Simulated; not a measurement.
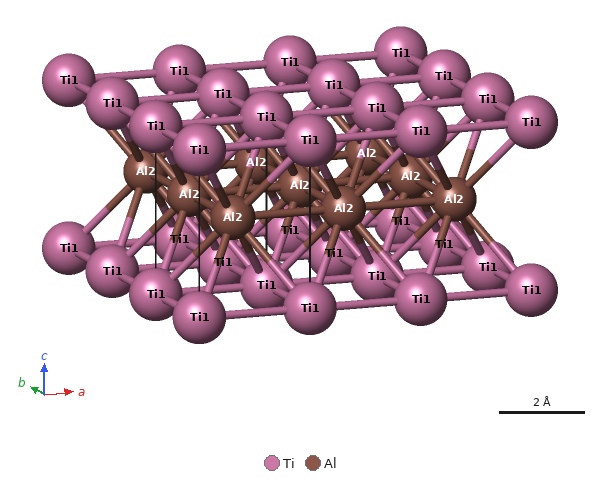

**Figure 1.** The structure (ball-and-stick view of the cell of the calculation, repeated 3 × 3 × 1, seen slightly off an axis; atoms are numbered from 1 in the order of the input). Near neighbours in the crystal (not all of them lie inside the picture): Ti has 8 Al at 2.85 Å and 4 Ti at 2.82 Å; Al has 4 Al at 2.82 Å and 8 Ti at 2.85 Å.

# Field-gradient calculation, with input and output: TiAl

- system: TiAl (P4/mmm, 2 atoms in the cell)
- method: DFT PBE, scalar-relativistic, plane waves, PAW, no spin polarisation

The structure derives from an entry of the Crystallography Open Database. Figures and captions count atoms from 1; the log counts them from 0 in places.

The input:
```yaml
crystal:
  lattice:
    - [2.8248738375, 0.0, 0.0]
    - [0.0, 2.8248738375, 0.0]
    - [0.0, 0.0, 4.0779750939]
  atoms:
    - { symbol: Ti, position: [0.0, 0.0, 0.0] }
    - { symbol: Al, position: [0.5, 0.5, 0.5] }
basis:
  ecutwfc: 420
kpoints:
  mp_grid: { grid: [14, 14, 10] }
hamiltonian:
  xc: pbe
scf:
  occupations: { method: fermi_dirac, width: 0.15 }
output:
  forces: true
  stress: true
  eigenvalues: true
  efg: {}
checkpoint:
  read: start.run
  write: ck
  compress: false
  write_wavefunctions: false
  write_every: 100000
```

Launched with:
```bash
dft run input.yaml --threads 1 --pin off --max-ram 2560MiB --backend cpu --events-out ev --progress --plain --runs-dir out
```

What the program printed:
```
Engine: dft, x86_64-unknown-linux-gnu
Pseudopotentials: kind: paw
Pseudopotential: Ti, paw, valence charge 12, recommended cutoff 420 eV (normal), Ti.paw
Pseudopotential: Al, paw, valence charge 3, recommended cutoff 420 eV (normal), Al.paw
Functional definition: PBE
  parameter kappa = 0.804
  parameter beta = 0.06672455060314922
  exchange = pbe_x(kappa = kappa, mu = beta*pi^2/3)
  correlation = pbe_c(beta = beta)
Crystal: 2 atoms, lattice volume = 32.542 Å³
Basis set: ecut = 420 eV, 665 PW (Γ), exchange–correlation on 40×40×60 points (8 copies of the dense FFT grid, shifted against one another)
Bands: 12, of which v1, the nominal top of the filled ones, is band 8 counted from 1 (7 counted from 0)
Symmetry: 16 space group operations
Space group: P4/mmm (ITA 123), of the structure as read, at distance tolerance 3.2e-5 Å
k-points: 216 of 1960
Non-local potential: Ti, projectors of the file, l = 0: 3, l = 1: 2, l = 2: 3, l = 3: 1
Non-local potential: Al, projectors of the file, l = 0: 2, l = 1: 2, l = 2: 1
PAW form: soft (Blöchl's): semilocal exchange-correlation on the pseudo side does not see the compensation charge
PAW one-centre angular grid: Ti, 590 points (default); XC on 64 Gauss nodes
PAW one-centre angular grid: Al, 110 points (default); XC on 64 Gauss nodes
Initial density: read from a saved state, or passed on in memory by an earlier SCF of this step, an earlier step, the calling program or the single point that the run made first
Initial wavefunctions: pseudopotential atomic-orbital guess
Functional: x = pbe(κ = 0.804, μ = 0.2195149727645171), c = pbe(β = 0.06672455060314922)
iter 1 solved again at ethr=3.02e-9 eV; its pass at ethr=3.10e-3 eV (dr2=4.54e-7 eV) is discarded
SCF iter   1: F=—  HF=-3038.046746 eV  |F-HF|=—  |Δ(HF+E_count)|=         —  Δρ=7.20e-8  dr2=2.39e-12  ethr=3.02e-9  ⟨swp⟩=3.0  Hψ=20870  notcnv=0
eigensolver tolerance schedule: the retry pair's looser diagonalisation over-reported the residual by 189565.57 of it (diagonalisation noise at 0.23 of the residual, at the tolerance the schedule requests for it); recorded, not acted on — ethr = c·dr2/N_el stays at c = 1.0e-1
preconditioner: auto → none  [metal: Δε(μ)=0.003 eV  Ē_g=5.279 eV  σ=0.150 eV  W_gap=0.00  n_scr=6 (ndim 8)  ℏωp=17.2 eV  f_vac=0.000  D(μ)=1.80/eV (n_scr^D=20)]
iter 2 did not close the SCF: its close was put off for the readings that it lacked (scf_convergence_deferred on its scf_iter line)
SCF iter   2: F=-3038.046746 eV  HF=-3038.046746 eV  |F-HF|=9.09e-13  |Δ(HF+E_count)|=  1.60e-10  Δρ=4.33e-8  dr2=1.21e-12  ethr=1.00e-12  ⟨swp⟩=2.1  Hψ=4017  notcnv=0
iter 3 did not close the SCF: its close was put off for the readings that it lacked (scf_convergence_deferred on its scf_iter line)
SCF iter   3: F=-3038.046746 eV  HF=-3038.046746 eV  |F-HF|=0.00e0  |Δ(HF+E_count)|=  9.09e-13  Δρ=2.64e-8  dr2=3.72e-13  ethr=1.00e-12  ⟨swp⟩=1.0  Hψ=2592  notcnv=0
iter 4 did not close the SCF: its close was put off for the readings that it lacked (scf_convergence_deferred on its scf_iter line)
SCF iter   4: F=-3038.046746 eV  HF=-3038.046746 eV  |F-HF|=1.82e-12  |Δ(HF+E_count)|=  9.09e-13  Δρ=1.73e-8  dr2=1.43e-13  ethr=1.00e-12  ⟨swp⟩=1.0  Hψ=2592  notcnv=0
iter 5 did not close the SCF: its close was put off for the readings that it lacked (scf_convergence_deferred on its scf_iter line)
SCF iter   5: F=-3038.046746 eV  HF=-3038.046746 eV  |F-HF|=9.09e-13  |Δ(HF+E_count)|=  9.09e-13  Δρ=1.21e-8  dr2=6.76e-14  ethr=1.00e-12  ⟨swp⟩=1.0  Hψ=2592  notcnv=0
SCF iter   6: F=-3038.046746 eV  HF=-3038.046746 eV  |F-HF|=9.09e-13  |Δ(HF+E_count)|=  9.09e-13  Δρ=6.75e-9  dr2=2.03e-14  ethr=1.00e-12  ⟨swp⟩=1.0  Hψ=6048  notcnv=0
SCF 1 converged in 6 iterations: F = -3038.046746 eV  dr2 = 2.03e-14
  greatest PAW one-centre occupation: 0.999 electrons in one spin orbital (limit 2), on the Ti atom at site 0 (counted from 0), in its partial waves of l = 0
```

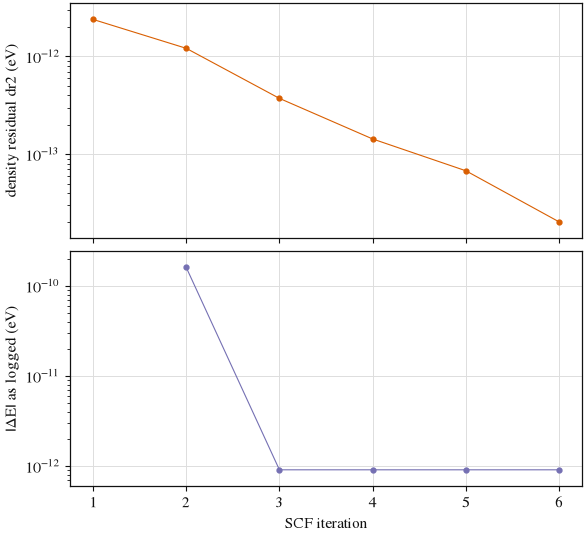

**Figure 2.** Convergence of the self-consistent field: density residual dr2 and size of the energy change against the SCF iteration. The residual falls at every step.

```
SCF converged after 6 iterations
Free energy (F): -3038.046746 eV
Harris-Foulkes:  -3038.046746 eV  (|F-HF|=9.09e-13)
Internal energy: -3037.914987 eV  (E = F + TS)
E sigma→0 (E₀):  -3037.980866 eV
Entropy (-TS):   -0.131759 eV (-65.880 meV/atom)
Fermi energy:    10.976463 eV
--- Per-component energies (eV) ---
  E_band       = -165.193949
  E_kinetic    = 296.406810
  E_local      = -1078.977618  (includes V_loc(G=0)·N_el)
  E_nonlocal   = 19.139585
  E_hartree    = 462.532366
  E_xc         = -137.694621
  E_vxc        = -151.554537  (∫ρ·V_xc dr)
  E_paw        = -1515.547158  (= ΣΔE_a)
  E_vpaw       = -175.273049  (= ΣTr[D̂ρ^β])
  E_aug_tail   = 0.000123  (compensation charges beyond the density's cutoff)
  E_ewald      = -1083.774474
  E_smearing   = -0.131759  (= −TS)
  E_closure    = 0.000000  (closes the sum)
  Σ components = -3038.046746   (vs F -3038.046746, Δ=0.00e0)
--- Forces (eV/Å), atoms counted from 1 ---
  atom   1  Ti    -0.00000000     0.00000000     0.00000000
  atom   2  Al     0.00000000     0.00000000     0.00000000
  max |Σ_I F_I| component: 2.47e-31 eV/Å
--- Stress (GPa, compression-positive) ---
        0.003098       0.000000       0.000000
        0.000000       0.003098       0.000000
        0.000000       0.000000      -0.003043
  P = ⅓ Tr σ = 0.0011 GPa (0.011 kbar)
--- PAW observables at the nuclei: V_zz in 10²¹ V/m², potentials from the cell's mean, atoms counted from 1 ---
  atom   1  Ti V_zz =    +2.422818   η = 0.0000   by run symmetry: allowed
            electrostatic potential = -2529.565647 V   contact ρ = none
  atom   2  Al V_zz =    -2.360441   η = 0.0000   by run symmetry: allowed
            electrostatic potential = -1233.026352 V   contact ρ = none
--- Band table (eV; the first three rows and the last of 216) ---
  k-point 0: bands = ["-45.6554", "-22.0458", "-21.6269", "-21.6269", "1.9205", "9.0800", "10.0955", "10.5575", "13.1059", "13.1059", "14.2351", "17.0739"]
  k-point 1: bands = ["-45.6553", "-22.0474", "-21.6268", "-21.6268", "2.0116", "8.6552", "10.1107", "10.7761", "13.0691", "13.0691", "14.2363", "17.3766"]
  k-point 2: bands = ["-45.6552", "-22.0516", "-21.6267", "-21.6267", "2.2763", "7.7920", "10.1511", "11.1060", "12.9765", "12.9765", "14.2397", "18.1640"]
  k-point 215: bands = ["-45.5412", "-22.0322", "-22.0322", "-21.9454", "8.4346", "8.6983", "8.6983", "12.6865", "13.0748", "13.6497", "15.0930", "15.0930"]
```

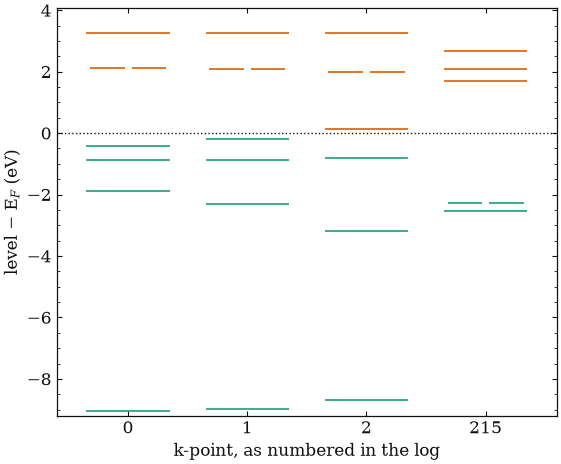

**Figure 3.** Kohn–Sham levels near the Fermi level (dotted) at the few k-points that the log prints; levels within 0.02 eV of each other stand side by side. The system is metallic on the full mesh.

Summary:

| quantity | value |
| --- | --- |
| outcome | converged |
| space group (tolerance 0.01 Å) | P4/mmm (123) |
| electrons treated | 15 |
| free energy | −3038.0467 eV |
| Fermi energy | 10.976 eV |
| gap on the k-point mesh | none (metallic) |
| pressure | 0.00 GPa |
| field gradient V_zz (10²¹ V/m²) | Ti 2.42, Al −2.36 |
| largest force (length of the vector) | under 0.001 eV/Å |
| hardware | 1 thread of Intel Xeon (Granite Rapids), 192 GiB of memory available, shared host |
| wall time | 3.3 s |
| peak memory | 0.45 GiB |

Remarks:

Results for this metal are sensitive to the k-point mesh.
